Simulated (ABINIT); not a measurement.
# Positron calculation of Nb (part 1 of 2)

- system: Nb (Im-3m, 1 atom in the cell)
- method: Kohn-Sham DFT of a periodic cell, PBEsol, JTH PAW PBE v2.0, no spin polarisation (ABINIT 10.8.3)

The structure derives from an entry of the Crystallography Open Database.

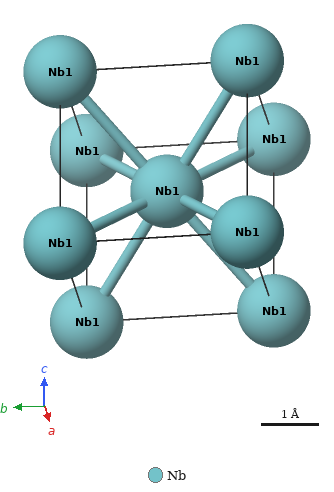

The input geometry (ball-and-stick view of the cell 2 times as large as that of the calculation, set on its symmetry axes, seen at an oblique angle; atoms are numbered from 1 in the order of the input). An atom can appear more than once, as a periodic image. Near neighbours in the periodic cell (some may lie outside the picture): Nb has 8 Nb at 2.88 Å.

Input:
```
# Datasets
ndtset 2

# Pseudopotentials
pp_dirpath "./"
pseudos "Nb.GGA_PBE-JTH.xml"

# Structure
acell 5.4462775076 5.4462775076 5.4462775076
rprim
    -0.5773502692     0.5773502692     0.5773502692
     0.5773502692    -0.5773502692     0.5773502692
     0.5773502692     0.5773502692    -0.5773502692
ntypat 1
znucl 41
natom 1
typat 1
xred
            0.0            0.0            0.0

# Plane-wave basis
ecut 16.0
pawecutdg 32.0

# Exchange and correlation
ixc -116133

# SCF cycle
nstep 80

# Output
iomode 3
prteig 0
prtebands 0
prtwf 0

# Dataset 1: electrons
kptopt1 1
ngkpt1 8 8 8
nshiftk1 1
shiftk1 0.0 0.0 0.0
nband1 11
occopt1 3
tsmear1 0.00367493
tolvrs1 1.0e-10
prtden1 1

# Dataset 2: positron in the electrons' density
positron2 1
ixcpositron2 31
getden2 1
kptopt2 0
nkpt2 1
kpt2 0.0 0.0 0.0
nband2 1
occopt2 2
occ2 1.0
posocc2 1.0
toldfe2 1.0e-7
nline2 10
nnsclo2 2
optforces2 0
optstress2 0
prtden2 0
```

Run on 1 thread of Intel Xeon @ 2.50GHz (Skylake/Cascade Lake), 32 GiB of memory available, shared host.

Launched with:
```bash
abinit run.abi > log 2>&1
```

Log:
```
.Version 10.8.3 of ABINIT
 DATASET    1 : space group Im -3 m (#229); Bravais cI (body-center cubic)
================================================================================
 Values of the parameters that define the memory need for DATASET  1.
     intxc =       0    ionmov =       0      iscf =      17    lmnmax =      18
     lnmax =       6     mgfft =      20  mpssoang =       3    mqgrid =    3001
     natom =       1  nloc_mem =       2    nspden =       1   nspinor =       1
    nsppol =       1      nsym =      48    n1xccc =       1    ntypat =       1
    occopt =       3   xclevel =       2
       mpw =         386          nfft =        8000          nkpt =          29
 PAW method is used; the additional fine FFT grid is defined by:
   mgfftf=        30    nfftf =     27000
================================================================================
================================================================================

 DATASET    2 : space group Im -3 m (#229); Bravais cI (body-center cubic)
================================================================================
 Values of the parameters that define the memory need for DATASET  2.
     intxc =       0    ionmov =       0      iscf =      17    lmnmax =      18
     lnmax =       6     mgfft =      20  mpssoang =       3    mqgrid =    3001
     natom =       1  nloc_mem =       2    nspden =       1   nspinor =       1
    nsppol =       1      nsym =      48    n1xccc =       1    ntypat =       1
    occopt =       2   xclevel =       2
       mpw =         191          nfft =        8000          nkpt =           1
 PAW method is used; the additional fine FFT grid is defined by:
   mgfftf=        30    nfftf =     27000
================================================================================
================================================================================

--------------------------------------------------------------------------------
------------- Echo of variables that govern the present computation ------------
--------------------------------------------------------------------------------
 -outvars: echo values of preprocessed input variables --------
            acell      5.4462775076E+00  5.4462775076E+00  5.4462775076E+00 Bohr
              amu      9.29063800E+01
             ecut      1.60000000E+01 Hartree
           getden1          0
           getden2          1
              ixc     -116133
      ixcpositron1          1
      ixcpositron2         31
           jdtset        1    2
           kptopt1          1
           kptopt2          0
         kptrlatt        8    0    0      0    8    0      0    0    8
          kptrlen1     4.35702201E+01
          kptrlen2     3.00000000E+01
            natom           1
            nband1         11
            nband2          1
           ndtset           2
            ngfft          20      20      20
          ngfftdg          30      30      30
             nkpt1         29
             nkpt2          1
            nline1          4
            nline2         10
           nnsclo1          0
           nnsclo2          2
            nstep          80
             nsym          48
           ntypat           1
           occopt1          3
           occopt2          2
        optforces1          2
        optforces2          0
        optstress1          1
        optstress2          0
        pawecutdg      3.20000000E+01 Hartree
         positron1          0
         positron2          1
           prtden1          1
           prtden2          0
        prtebands           0
           prteig           0
            prtwf           0
            rprim     -5.7735026920E-01  5.7735026920E-01  5.7735026920E-01
                       5.7735026920E-01 -5.7735026920E-01  5.7735026920E-01
                       5.7735026920E-01  5.7735026920E-01 -5.7735026920E-01
           shiftk1     0.00000000E+00  0.00000000E+00  0.00000000E+00
           shiftk2     5.00000000E-01  5.00000000E-01  5.00000000E-01
          spgroup         229
           toldfe1     0.00000000E+00 Hartree
           toldfe2     1.00000000E-07 Hartree
           tolvrs1     1.00000000E-10
           tolvrs2     0.00000000E+00
           tsmear1     3.67493000E-03 Hartree
           tsmear2     1.00000000E-02 Hartree
            typat      1
           useylm           1
            znucl       41.00000

================================================================================

 chkinp: Checking input parameters for consistency, jdtset=   1.

 chkinp: Checking input parameters for consistency, jdtset=   2.

================================================================================
== DATASET  1 ==================================================================

--- !DatasetInfo
iteration_state: {dtset: 1, }
dimensions: {natom: 1, nkpt: 29, mband: 11, nsppol: 1, nspinor: 1, nspden: 1, mpw: 386, }
cutoff_energies: {ecut:  16.0, pawecutdg:  32.0, }
electrons: {nelect:   1.30000000E+01, charge:   0.00000000E+00, occopt:   3.00000000E+00, tsmear:   3.67493000E-03, }
meta: {optdriver: 0, ionmov: 0, optcell: 0, iscf: 17, paral_kgb: 0, }
...

 Real(R)+Recip(G) space primitive vectors, cartesian coordinates (Bohr,Bohr^-1):
 R(1)= -3.1444098  3.1444098  3.1444098  G(1)=  0.0000000  0.1590124  0.1590124
 R(2)=  3.1444098 -3.1444098  3.1444098  G(2)=  0.1590124  0.0000000  0.1590124
 R(3)=  3.1444098  3.1444098 -3.1444098  G(3)=  0.1590124  0.1590124  0.0000000
 Unit cell volume ucvol=  1.2435905E+02 bohr^3
 Angles (23,13,12)=  1.09471221E+02  1.09471221E+02  1.09471221E+02 degrees

 Coarse grid specifications (used for wave-functions):

 getcut: wavevector=  0.0000  0.0000  0.0000  ngfft=  20  20  20
         ecut(hartree)=     16.000   => boxcut(ratio)=   2.04450

 Fine grid specifications (used for densities):

 getcut: wavevector=  0.0000  0.0000  0.0000  ngfft=  30  30  30
         ecut(hartree)=     32.000   => boxcut(ratio)=   2.16312

--- Pseudopotential description ------------------------------------------------
- pspini: atom type   1  psp file is ./Nb.GGA_PBE-JTH.xml
 Pseudopotential format is: paw10
 basis_size (lnmax)=  6 (lmn_size= 18), orbitals=   0   0   1   1   2   2
 Spheres core radius: rc_sph= 2.22094190
 Shapefunction is BESSEL type: shapef(r,l)=aa(1,l)*jl(q(1,l)*r)+aa(2,l)*jl(q(2,l)*r)
 Radius for shape functions =  1.90969629
 Compensation charge density is not taken into account in XC energy/potential

   2.03574856E+02                                ecore*ucvol(ha*bohr**3)
--------------------------------------------------------------------------------

================================================================================

--- !BeginCycle
iteration_state: {dtset: 1, }
solver: {iscf: 17, nstep: 80, nline: 4, wfoptalg: 10, }
tolerances: {tolvrs: 1.00E-10, }
...

     iter   Etot(hartree)      deltaE(h)  residm     nres2
 ETOT  1  -57.453396735789    -5.745E+01 3.333E-01 5.030E+00
 ETOT  2  -57.527395390761    -7.400E-02 2.886E-02 4.568E-01
 ETOT  3  -57.527293171368     1.022E-04 4.633E-03 9.879E-02
 ETOT  4  -57.527357414059    -6.424E-05 4.107E-04 2.677E-04
 ETOT  5  -57.527358312164    -8.981E-07 2.254E-04 7.239E-05
 ETOT  6  -57.527358407866    -9.570E-08 1.533E-04 1.815E-06
 ETOT  7  -57.527358421608    -1.374E-08 1.106E-04 4.122E-09
 ETOT  8  -57.527358421570     3.806E-11 6.928E-05 6.269E-09
 ETOT  9  -57.527358421611    -4.103E-11 4.811E-05 7.876E-10
 ETOT 10  -57.527358421625    -1.432E-11 2.919E-05 6.193E-13

 At SCF step   10       nres2   =  6.19E-13 < tolvrs=  1.00E-10 =>converged.

 Cartesian components of stress tensor (hartree/bohr^3)
  sigma(1 1)=  2.90909246E-04  sigma(3 2)=  0.00000000E+00
  sigma(2 2)=  2.90909246E-04  sigma(3 1)=  0.00000000E+00
  sigma(3 3)=  2.90909246E-04  sigma(2 1)=  0.00000000E+00

--- !ResultsGS
iteration_state: {dtset: 1, }
comment   : Summary of ground state results
lattice_vectors:
- [ -3.1444098,   3.1444098,   3.1444098, ]
- [  3.1444098,  -3.1444098,   3.1444098, ]
- [  3.1444098,   3.1444098,  -3.1444098, ]
lattice_lengths: [   5.44628,    5.44628,    5.44628, ]
lattice_angles: [109.471, 109.471, 109.471, ] # degrees, (23, 13, 12)
lattice_volume:   1.2435905E+02
convergence: {deltae: -1.432E-11, res2:  6.193E-13, residm:  2.919E-05, diffor: null, }
etotal    :  -5.75273584E+01
entropy   :   0.00000000E+00
fermie    :   4.91914788E-01
cartesian_stress_tensor: # hartree/bohr^3
- [  2.90909246E-04,   0.00000000E+00,   0.00000000E+00, ]
- [  0.00000000E+00,   2.90909246E-04,   0.00000000E+00, ]
- [  0.00000000E+00,   0.00000000E+00,   2.90909246E-04, ]
pressure_GPa:  -8.5588E+00
xred      :
- [  0.0000E+00,   0.0000E+00,   0.0000E+00, Nb]
cartesian_forces: # hartree/bohr
- [ -0.00000000E+00,  -0.00000000E+00,  -0.00000000E+00, ]
force_length_stats: {min:   0.00000000E+00, max:   0.00000000E+00, mean:   0.00000000E+00, }
...

 Integrated electronic density in atomic spheres:
 ------------------------------------------------
 Atom  Sphere_radius  Integrated_density
    1        2.22094         10.12337020

================================================================================

 ----iterations are completed or convergence reached----

 Mean square residual over all n,k,spin=   10.073E-08; max=  29.190E-06
 reduced coordinates (array xred) for    1 atoms
       0.000000000000      0.000000000000      0.000000000000
 rms dE/dt=  0.0000E+00; max dE/dt=  0.0000E+00; dE/dt below (all hartree)
    1       0.000000000000      0.000000000000      0.000000000000
```
